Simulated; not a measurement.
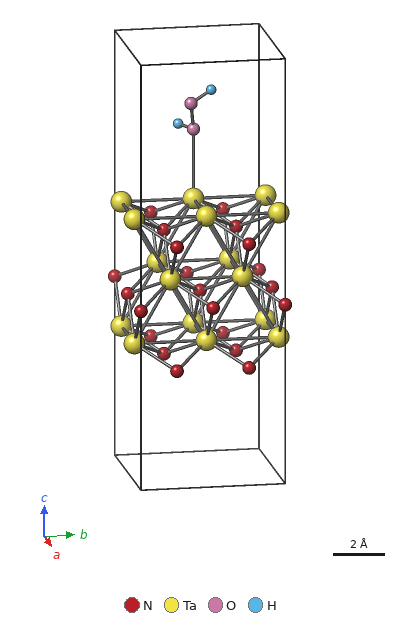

Fig. 1: The structure as given in the input (ball-and-stick view of the cell of the calculation, with the vacuum cut short, seen slightly off an axis). An atom can appear more than once, as a periodic image.

Run report: Ta6HN6O, geometry relaxation (part 1 of 5)

Ta6HN6O (slab, 28 atoms in the cell), computed with DFT PBE+D3(BJ), scalar-relativistic, plane waves, PAW, no spin polarisation.

The structure derives from an entry of the Crystallography Open Database. The input holds or restrains some coordinates. Forces given for the steps count only the free coordinates. It belongs to a series of runs on one base structure; here: 1 H2O2 a cell, donor, over a top Ta site.

## Output
```
Engine: dft, x86_64-unknown-linux-gnu
Pseudopotentials: kind: paw
Pseudopotential: N, paw, valence charge 5, recommended cutoff 420 eV (normal), N.paw
Pseudopotential: Ta, paw, valence charge 13, recommended cutoff 420 eV (normal), Ta.paw
Pseudopotential: O, paw, valence charge 6, recommended cutoff 420 eV (normal), O.paw
Pseudopotential: H, paw, valence charge 1, recommended cutoff 420 eV (normal), H.paw
Functional definition: PBE
  parameter kappa = 0.804
  parameter beta = 0.06672455060314922
  exchange = pbe_x(kappa = kappa, mu = beta*pi^2/3)
  correlation = pbe_c(beta = beta)
Crystal: 28 atoms, lattice volume = 863.865 Å³
Basis set: ecut = 420 eV, 16925 PW (Γ), exchange–correlation on 80×80×360 points (8 copies of the dense FFT grid, shifted against one another)
Bands: 143, of which v1, the nominal top of the filled ones, is band 115 counted from 1 (114 counted from 0)
Symmetry: 1 space group operations
Space group: P1 (ITA 1), of the structure as read, at distance tolerance 9.5e-5 Å
k-points: 5 of 9 (time reversal used)
Non-local potential: N, projectors of the file, l = 0: 2, l = 1: 2, l = 2: 1
Non-local potential: Ta, projectors of the file, l = 0: 3, l = 1: 2, l = 2: 2, l = 3: 1
Non-local potential: O, projectors of the file, l = 0: 2, l = 1: 2, l = 2: 1
Non-local potential: H, projectors of the file, l = 0: 2, l = 1: 1
PAW form: soft (Blöchl's): semilocal exchange-correlation on the pseudo side does not see the compensation charge
PAW one-centre angular grid: N, 110 points (default); XC on 64 Gauss nodes
PAW one-centre angular grid: Ta, 590 points (default); XC on 64 Gauss nodes
PAW one-centre angular grid: O, 110 points (default); XC on 64 Gauss nodes
PAW one-centre angular grid: H, 110 points (default); XC on 64 Gauss nodes
Initial density: superposition of atomic densities (neutral atoms: chi_scale 0, normalization atom), corrected by the library's trained network
Initial wavefunctions: pseudopotential atomic-orbital guess
Functional: x = pbe(κ = 0.804, μ = 0.2195149727645171), c = pbe(β = 0.06672455060314922)
SCF iter   1: F=—  HF=-124982.031213 eV  |F-HF|=—  |Δ(HF+E_count)|=         —  Δρ=1.23e-2  dr2=2.96e1  ethr=1.77e-3  p=-0.001 e·Å  D=-2.62e-4 V/Å  ΔV_dip=0.01 eV  dr2_dipole=1.08e1  V_vac-E_F(+/−)=5.08/5.07 eV  ⟨swp⟩=7.6  Hψ=3597  notcnv=0  defer=11
efield: sawtooth ramp at fractional position 0.9977 (placed from the atoms, in the widest stretch of the axis that holds none; the zero of the levels goes with the place), width 0.0400; the density the first Hamiltonian is built on has a dipole p = -0.001 e·Å; the dipole correction subtracts the counter field D = -2.62e-4 V/Å, which shifts the + side's vacuum level by +0.01 eV against the − side's; the planar-averaged density in the ramp window peaks in size at 7.1e-5 e/Å³
preconditioner: auto → LDOS  [metal: Δε(μ)=0.039 eV  Ē_g=9.047 eV  σ=0.100 eV  W_gap=0.22  n_scr=136 (ndim 8)  ℏωp=14.5 eV  f_vac=0.591  D(μ)=10.26/eV (n_scr^D=42)  β→1.0]
SCF iter   2: F=—  HF=-124980.908125 eV  |F-HF|=—  |Δ(HF+E_count)|=    1.12e0  Δρ=1.06e-2  dr2=3.05e0  ethr=1.77e-3  p=0.355 e·Å  D=7.43e-2 V/Å  ΔV_dip=-1.90 eV  dr2_dipole=6.14e-1  V_vac-E_F(+/−)=3.87/5.77 eV  ⟨swp⟩=2.4  Hψ=1142  notcnv=0  defer=101
SCF iter   3: F=—  HF=-124980.703696 eV  |F-HF|=—  |Δ(HF+E_count)|=   2.04e-1  Δρ=7.18e-3  dr2=1.23e0  ethr=1.33e-3  p=0.378 e·Å  D=7.93e-2 V/Å  ΔV_dip=-2.03 eV  dr2_dipole=3.08e-1  V_vac-E_F(+/−)=4.18/6.21 eV  ⟨swp⟩=3.0  Hψ=1128  notcnv=0  defer=97
SCF iter   4: F=—  HF=-124980.626168 eV  |F-HF|=—  |Δ(HF+E_count)|=   7.75e-2  Δρ=2.72e-3  dr2=3.44e-1  ethr=5.33e-4  p=0.443 e·Å  D=9.27e-2 V/Å  ΔV_dip=-2.37 eV  dr2_dipole=1.11e-1  V_vac-E_F(+/−)=3.97/6.34 eV  ⟨swp⟩=2.0  Hψ=983  notcnv=0  defer=97
SCF iter   5: F=—  HF=-124980.613901 eV  |F-HF|=—  |Δ(HF+E_count)|=   1.23e-2  Δρ=9.52e-4  dr2=1.06e-2  ethr=1.50e-4  p=0.426 e·Å  D=8.92e-2 V/Å  ΔV_dip=-2.28 eV  dr2_dipole=2.20e-5  V_vac-E_F(+/−)=3.99/6.27 eV  ⟨swp⟩=1.4  Hψ=823  notcnv=0  defer=97
SCF iter   6: F=—  HF=-124980.613027 eV  |F-HF|=—  |Δ(HF+E_count)|=   8.74e-4  Δρ=4.63e-4  dr2=1.14e-2  ethr=4.60e-6  p=0.419 e·Å  D=8.77e-2 V/Å  ΔV_dip=-2.25 eV  dr2_dipole=3.08e-3  V_vac-E_F(+/−)=4.02/6.27 eV  ⟨swp⟩=2.6  Hψ=1069  notcnv=0  defer=97
SCF iter   7: F=—  HF=-124980.613032 eV  |F-HF|=—  |Δ(HF+E_count)|=   4.89e-6  Δρ=2.51e-4  dr2=1.38e-3  ethr=4.60e-6  p=0.419 e·Å  D=8.77e-2 V/Å  ΔV_dip=-2.24 eV  dr2_dipole=3.28e-4  V_vac-E_F(+/−)=4.04/6.28 eV  ⟨swp⟩=1.4  Hψ=640  notcnv=0  defer=97
SCF iter   8: F=—  HF=-124980.613244 eV  |F-HF|=—  |Δ(HF+E_count)|=   2.11e-4  Δρ=1.36e-4  dr2=5.42e-4  ethr=6.02e-7  p=0.420 e·Å  D=8.80e-2 V/Å  ΔV_dip=-2.25 eV  dr2_dipole=1.66e-4  V_vac-E_F(+/−)=4.04/6.29 eV  ⟨swp⟩=2.0  Hψ=838  notcnv=0  defer=97
SCF iter   9: F=—  HF=-124980.613324 eV  |F-HF|=—  |Δ(HF+E_count)|=   8.03e-5  Δρ=7.29e-5  dr2=4.88e-5  ethr=2.36e-7  p=0.419 e·Å  D=8.78e-2 V/Å  ΔV_dip=-2.25 eV  dr2_dipole=8.25e-6  V_vac-E_F(+/−)=4.04/6.29 eV  ⟨swp⟩=2.0  Hψ=682  notcnv=0  defer=97
SCF iter  10: F=-124980.613362 eV  HF=-124980.613358 eV  |F-HF|=3.30e-6  |Δ(HF+E_count)|=   3.44e-5  Δρ=3.64e-5  dr2=1.01e-5  ethr=1.74e-8  p=0.419 e·Å  D=8.78e-2 V/Å  ΔV_dip=-2.25 eV  dr2_dipole=1.33e-7  V_vac-E_F(+/−)=4.04/6.29 eV  ⟨swp⟩=24.2  Hψ=4635  notcnv=0
SCF 1 converged in 10 iterations: F = -124980.613362 eV  dr2 = 1.01e-5
  greatest PAW one-centre occupation: 0.999 electrons in one spin orbital (limit 2), on the Ta atom at site 13 (counted from 0), in its partial waves of l = 0
relax step   1: F+E_penalty+E_count = -124980.61336161 eV  Δ(F+E_penalty+E_count) = +0.000e0 eV  max|allowed force component| = 4.996e0 eV/Å  Δτ_max = 0.0000 Å  (10 SCF iters, dr2 threshold 4.00e-5 eV, accepted)
Initial density: handed on by an earlier stage of this run
Initial wavefunctions: those handed on with the density
iter 1 solved again at ethr=2.57e-4 eV; its pass at ethr=3.10e-3 eV (dr2=5.92e-1 eV) is discarded
SCF iter   1: F=—  HF=-124981.068974 eV  |F-HF|=—  |Δ(HF+E_count)|=         —  Δρ=1.61e-2  dr2=5.98e-1  ethr=2.57e-4  p=0.419 e·Å  D=8.78e-2 V/Å  ΔV_dip=-2.25 eV  dr2_dipole=5.18e-4  V_vac-E_F(+/−)=4.05/6.29 eV  ⟨swp⟩=2.0  Hψ=2665  notcnv=0  defer=73
efield: sawtooth ramp at fractional position 0.9977 (handed on by an earlier solve), width 0.0400; the density the first Hamiltonian is built on has a dipole p = 0.419 e·Å; the dipole correction subtracts the counter field D = 8.78e-2 V/Å, which shifts the + side's vacuum level by -2.25 eV against the − side's; the planar-averaged density in the ramp window peaks in size at 2.1e-6 e/Å³
preconditioner: auto → LDOS  [metal: Δε(μ)=0.066 eV  Ē_g=8.919 eV  σ=0.100 eV  W_gap=0.36  n_scr=136 (ndim 8)  ℏωp=14.5 eV  f_vac=0.587  D(μ)=14.10/eV (n_scr^D=86)  β→1.0]
SCF iter   2: F=—  HF=-124981.052313 eV  |F-HF|=—  |Δ(HF+E_count)|=   1.67e-2  Δρ=7.67e-3  dr2=3.13e-1  ethr=2.57e-4  p=0.439 e·Å  D=9.19e-2 V/Å  ΔV_dip=-2.35 eV  dr2_dipole=4.05e-4  V_vac-E_F(+/−)=3.93/6.29 eV  ⟨swp⟩=3.8  Hψ=1311  notcnv=0  defer=73
SCF iter   3: F=—  HF=-124980.979832 eV  |F-HF|=—  |Δ(HF+E_count)|=   7.25e-2  Δρ=3.23e-3  dr2=6.96e-2  ethr=1.36e-4  p=0.452 e·Å  D=9.47e-2 V/Å  ΔV_dip=-2.42 eV  dr2_dipole=9.76e-4  V_vac-E_F(+/−)=3.86/6.29 eV  ⟨swp⟩=3.0  Hψ=1409  notcnv=0  defer=73
SCF iter   4: F=—  HF=-124980.963139 eV  |F-HF|=—  |Δ(HF+E_count)|=   1.67e-2  Δρ=4.74e-4  dr2=1.08e-3  ethr=3.03e-5  p=0.439 e·Å  D=9.19e-2 V/Å  ΔV_dip=-2.35 eV  dr2_dipole=5.77e-5  V_vac-E_F(+/−)=3.93/6.29 eV  ⟨swp⟩=3.0  Hψ=1293  notcnv=0  defer=75
SCF iter   5: F=—  HF=-124980.963134 eV  |F-HF|=—  |Δ(HF+E_count)|=   5.21e-6  Δρ=1.49e-4  dr2=2.16e-4  ethr=4.69e-7  p=0.437 e·Å  D=9.15e-2 V/Å  ΔV_dip=-2.34 eV  dr2_dipole=8.25e-6  V_vac-E_F(+/−)=3.95/6.29 eV  ⟨swp⟩=3.0  Hψ=1241  notcnv=0  defer=75
SCF iter   6: F=-124980.963089 eV  HF=-124980.963135 eV  |F-HF|=4.61e-5  |Δ(HF+E_count)|=   1.68e-6  Δρ=5.60e-5  dr2=6.31e-5  ethr=4.35e-8  p=0.438 e·Å  D=9.18e-2 V/Å  ΔV_dip=-2.35 eV  dr2_dipole=6.06e-6  V_vac-E_F(+/−)=3.94/6.29 eV  ⟨swp⟩=24.2  Hψ=4709  notcnv=0
SCF 2 converged in 6 iterations: F = -124980.963089 eV  dr2 = 6.31e-5
relax step   2: F+E_penalty+E_count = -124980.96308908 eV  Δ(F+E_penalty+E_count) = -3.497e-1 eV  max|allowed force component| = 1.922e0 eV/Å  Δτ_max = 0.1915 Å  (6 SCF iters, dr2 threshold 1.00e-4 eV, accepted)
[... from here on the SCF iterations and repeated set-up lines of each step are left out, up to the last step ...]
SCF 3 converged in 6 iterations: F = -124981.130899 eV  dr2 = 9.00e-5
relax step   3: F+E_penalty+E_count = -124981.13089852 eV  Δ(F+E_penalty+E_count) = -1.678e-1 eV  max|allowed force component| = 7.114e-1 eV/Å  Δτ_max = 0.1976 Å  (6 SCF iters, dr2 threshold 1.00e-4 eV, accepted)
SCF 4 converged in 6 iterations: F = -124981.216161 eV  dr2 = 2.62e-5
relax step   4: F+E_penalty+E_count = -124981.21616066 eV  Δ(F+E_penalty+E_count) = -8.526e-2 eV  max|allowed force component| = 6.883e-1 eV/Å  Δτ_max = 0.1953 Å  (6 SCF iters, dr2 threshold 6.94e-5 eV, accepted)
SCF 5 converged in 7 iterations: F = -124981.392259 eV  dr2 = 2.19e-5
relax step   5: F+E_penalty+E_count = -124981.39225933 eV  Δ(F+E_penalty+E_count) = -1.761e-1 eV  max|allowed force component| = 1.132e0 eV/Å  Δτ_max = 0.1932 Å  (7 SCF iters, dr2 threshold 6.49e-5 eV, accepted)
SCF 6 converged in 7 iterations: F = -124981.617783 eV  dr2 = 9.91e-6
relax step   6: F+E_penalty+E_count = -124981.61778305 eV  Δ(F+E_penalty+E_count) = -2.255e-1 eV  max|allowed force component| = 1.794e0 eV/Å  Δτ_max = 0.1954 Å  (7 SCF iters, dr2 threshold 1.00e-4 eV, accepted)
SCF 7 converged in 7 iterations: F = -124981.986137 eV  dr2 = 1.72e-5
relax step   7: F+E_penalty+E_count = -124981.98613739 eV  Δ(F+E_penalty+E_count) = -3.684e-1 eV  max|allowed force component| = 2.072e0 eV/Å  Δτ_max = 0.1994 Å  (7 SCF iters, dr2 threshold 1.00e-4 eV, accepted)
SCF 8 converged in 7 iterations: F = -124982.287944 eV  dr2 = 3.62e-5
relax step   8: F+E_penalty+E_count = -124982.28794418 eV  Δ(F+E_penalty+E_count) = -3.018e-1 eV  max|allowed force component| = 2.826e0 eV/Å  Δτ_max = 0.1946 Å  (7 SCF iters, dr2 threshold 1.00e-4 eV, accepted)
SCF 9 converged in 7 iterations: F = -124982.789268 eV  dr2 = 8.67e-5
relax step   9: F+E_penalty+E_count = -124982.78926810 eV  Δ(F+E_penalty+E_count) = -5.013e-1 eV  max|allowed force component| = 2.548e0 eV/Å  Δτ_max = 0.1948 Å  (7 SCF iters, dr2 threshold 1.00e-4 eV, accepted)
SCF 10 converged in 7 iterations: F = -124983.282582 eV  dr2 = 7.77e-5
relax step  10: F+E_penalty+E_count = -124983.28258212 eV  Δ(F+E_penalty+E_count) = -4.933e-1 eV  max|allowed force component| = 2.792e0 eV/Å  Δτ_max = 0.1946 Å  (7 SCF iters, dr2 threshold 1.00e-4 eV, accepted)
SCF 11 converged in 7 iterations: F = -124983.773915 eV  dr2 = 6.80e-5
relax step  11: F+E_penalty+E_count = -124983.77391478 eV  Δ(F+E_penalty+E_count) = -4.913e-1 eV  max|allowed force component| = 3.123e0 eV/Å  Δτ_max = 0.1969 Å  (7 SCF iters, dr2 threshold 1.00e-4 eV, accepted)
SCF 12 converged in 8 iterations: F = -124984.321443 eV  dr2 = 4.05e-5
relax step  12: F+E_penalty+E_count = -124984.32144297 eV  Δ(F+E_penalty+E_count) = -5.475e-1 eV  max|allowed force component| = 3.328e0 eV/Å  Δτ_max = 0.1953 Å  (8 SCF iters, dr2 threshold 1.00e-4 eV, accepted)
SCF 13 converged in 8 iterations: F = -124985.027903 eV  dr2 = 3.34e-5
relax step  13: F+E_penalty+E_count = -124985.02790310 eV  Δ(F+E_penalty+E_count) = -7.065e-1 eV  max|allowed force component| = 2.955e0 eV/Å  Δτ_max = 0.1951 Å  (8 SCF iters, dr2 threshold 1.00e-4 eV, accepted)
SCF 14 converged in 8 iterations: F = -124985.862500 eV  dr2 = 3.93e-5
relax step  14: F+E_penalty+E_count = -124985.86249974 eV  Δ(F+E_penalty+E_count) = -8.346e-1 eV  max|allowed force component| = 1.885e0 eV/Å  Δτ_max = 0.1911 Å  (8 SCF iters, dr2 threshold 1.00e-4 eV, accepted)
SCF 15 converged in 8 iterations: F = -124986.621332 eV  dr2 = 5.13e-5
relax step  15: F+E_penalty+E_count = -124986.62133223 eV  Δ(F+E_penalty+E_count) = -7.588e-1 eV  max|allowed force component| = 1.565e0 eV/Å  Δτ_max = 0.1951 Å  (8 SCF iters, dr2 threshold 1.00e-4 eV, accepted)
SCF 16 converged in 7 iterations: F = -124987.159713 eV  dr2 = 4.66e-5
relax step  16: F+E_penalty+E_count = -124987.15971332 eV  Δ(F+E_penalty+E_count) = -5.384e-1 eV  max|allowed force component| = 1.675e0 eV/Å  Δτ_max = 0.2000 Å  (7 SCF iters, dr2 threshold 1.00e-4 eV, accepted)
SCF 17 converged in 8 iterations: F = -124987.689418 eV  dr2 = 2.97e-5
relax step  17: F+E_penalty+E_count = -124987.68941824 eV  Δ(F+E_penalty+E_count) = -5.297e-1 eV  max|allowed force component| = 1.182e0 eV/Å  Δτ_max = 0.1950 Å  (8 SCF iters, dr2 threshold 1.00e-4 eV, accepted)
SCF 18 converged in 7 iterations: F = -124988.083615 eV  dr2 = 6.79e-5
relax step  18: F+E_penalty+E_count = -124988.08361455 eV  Δ(F+E_penalty+E_count) = -3.942e-1 eV  max|allowed force component| = 5.991e-1 eV/Å  Δτ_max = 0.1950 Å  (7 SCF iters, dr2 threshold 1.00e-4 eV, accepted)
SCF 19 converged in 7 iterations: F = -124988.239375 eV  dr2 = 5.31e-5
relax step  19: F+E_penalty+E_count = -124988.23937518 eV  Δ(F+E_penalty+E_count) = -1.558e-1 eV  max|allowed force component| = 6.556e-1 eV/Å  Δτ_max = 0.1949 Å  (7 SCF iters, dr2 threshold 9.21e-5 eV, accepted)
SCF 20 converged in 7 iterations: F = -124988.313498 eV  dr2 = 3.61e-5
relax step  20: F+E_penalty+E_count = -124988.31349800 eV  Δ(F+E_penalty+E_count) = -7.412e-2 eV  max|allowed force component| = 1.518e-1 eV/Å  Δτ_max = 0.1896 Å  (7 SCF iters, dr2 threshold 1.00e-4 eV, accepted)
SCF 21 converged in 11 iterations: F = -124988.334692 eV  dr2 = 5.04e-8
relax step  21: F+E_penalty+E_count = -124988.33469240 eV  Δ(F+E_penalty+E_count) = -2.119e-2 eV  max|allowed force component| = 3.006e-1 eV/Å  Δτ_max = 0.1971 Å  (11 SCF iters, accepted)
SCF 22 converged in 8 iterations: F = -124988.351390 eV  dr2 = 3.08e-6
relax step  22: F+E_penalty+E_count = -124988.35138959 eV  Δ(F+E_penalty+E_count) = -1.670e-2 eV  max|allowed force component| = 2.973e-1 eV/Å  Δτ_max = 0.1948 Å  (8 SCF iters, dr2 threshold 5.65e-6 eV, accepted)
SCF 23 converged in 7 iterations: F = -124988.358514 eV  dr2 = 1.98e-5
relax step  23: F+E_penalty+E_count = -124988.35851440 eV  Δ(F+E_penalty+E_count) = -7.125e-3 eV  max|allowed force component| = 1.524e-1 eV/Å  Δτ_max = 0.1570 Å  (7 SCF iters, dr2 threshold 8.65e-5 eV, accepted)
SCF 24 converged in 6 iterations: F = -124988.361111 eV  dr2 = 2.13e-6
relax step  24: F+E_penalty+E_count = -124988.36111140 eV  Δ(F+E_penalty+E_count) = -2.597e-3 eV  max|allowed force component| = 8.498e-2 eV/Å  Δτ_max = 0.0434 Å  (6 SCF iters, dr2 threshold 6.11e-6 eV, accepted)
SCF 25 converged in 7 iterations: F = -124988.362010 eV  dr2 = 2.90e-7
relax step  25: F+E_penalty+E_count = -124988.36200987 eV  Δ(F+E_penalty+E_count) = -8.985e-4 eV  max|allowed force component| = 1.591e-2 eV/Å  Δτ_max = 0.0178 Å  (7 SCF iters, dr2 threshold 1.90e-6 eV, accepted)
iter 1 solved again at ethr=1.27e-10 eV; its pass at ethr=3.10e-3 eV (dr2=2.93e-7 eV) is discarded
SCF iter   1: F=—  HF=-124988.361857 eV  |F-HF|=—  |Δ(HF+E_count)|=         —  Δρ=6.41e-6  dr2=2.93e-7  ethr=1.27e-10  p=0.485 e·Å  D=1.02e-1 V/Å  ΔV_dip=-2.60 eV  dr2_dipole=5.99e-11  V_vac-E_F(+/−)=3.78/6.38 eV  ⟨swp⟩=1.0  Hψ=1690  notcnv=0
efield: sawtooth ramp at fractional position 0.9977 (handed on by an earlier solve), width 0.0400; the density the first Hamiltonian is built on has a dipole p = 0.485 e·Å; the dipole correction subtracts the counter field D = 1.02e-1 V/Å, which shifts the + side's vacuum level by -2.60 eV against the − side's; the planar-averaged density in the ramp window peaks in size at 2.3e-6 e/Å³
preconditioner: auto → LDOS  [metal: Δε(μ)=0.055 eV  Ē_g=9.446 eV  σ=0.100 eV  W_gap=0.30  n_scr=136 (ndim 8)  ℏωp=14.6 eV  f_vac=0.609  D(μ)=10.32/eV (n_scr^D=46)  β→1.0]
SCF iter   2: F=—  HF=-124988.362010 eV  |F-HF|=—  |Δ(HF+E_count)|=   1.53e-4  Δρ=8.90e-6  dr2=8.30e-7  ethr=1.27e-10  p=0.485 e·Å  D=1.02e-1 V/Å  ΔV_dip=-2.60 eV  dr2_dipole=7.20e-13  V_vac-E_F(+/−)=3.78/6.38 eV  ⟨swp⟩=3.0  Hψ=1119  notcnv=0
SCF iter   3: F=-124988.362010 eV  HF=-124988.362010 eV  |F-HF|=4.75e-7  |Δ(HF+E_count)|=   9.11e-9  Δρ=3.15e-6  dr2=6.91e-8  ethr=4.35e-11  p=0.485 e·Å  D=1.02e-1 V/Å  ΔV_dip=-2.60 eV  dr2_dipole=5.80e-12  V_vac-E_F(+/−)=3.78/6.38 eV  ⟨swp⟩=9.2  Hψ=3553  notcnv=0
SCF 26 converged in 3 iterations: F = -124988.362010 eV  dr2 = 6.91e-8
relax step  26: F+E_penalty+E_count = -124988.36200999 eV  Δ(F+E_penalty+E_count) = -1.211e-7 eV  max|allowed force component| = 1.590e-2 eV/Å  Δτ_max = 0.0000 Å  (3 SCF iters, accepted)
```

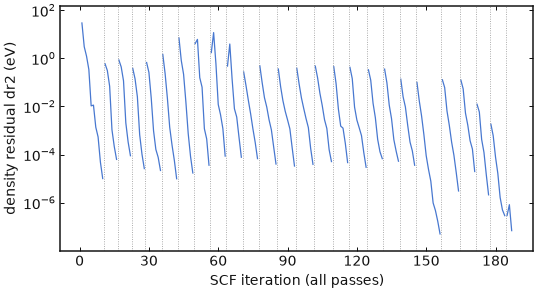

Fig. 2: Convergence of the self-consistent field: density residual dr2 against the SCF iteration. The dotted lines part the SCF passes of the relaxation: geometry steps, rejected trials and re-solves on a re-selected basis. The 26 passes take 3 to 11 iterations each, 187 in all.

The PBE+D3(BJ) relaxation behind this (28 atoms in its input) took 5.1 min of wall time on 4 threads of Intel Xeon 6975P-C (Granite Rapids), with a peak memory of 2.6 GiB. Launch command: `dft run input.yaml --threads 4 --pin off --max-ram 10240MiB --backend cpu --events-out ev --progress --plain --runs-dir out`. The host was shared with other jobs. The program was a development build.
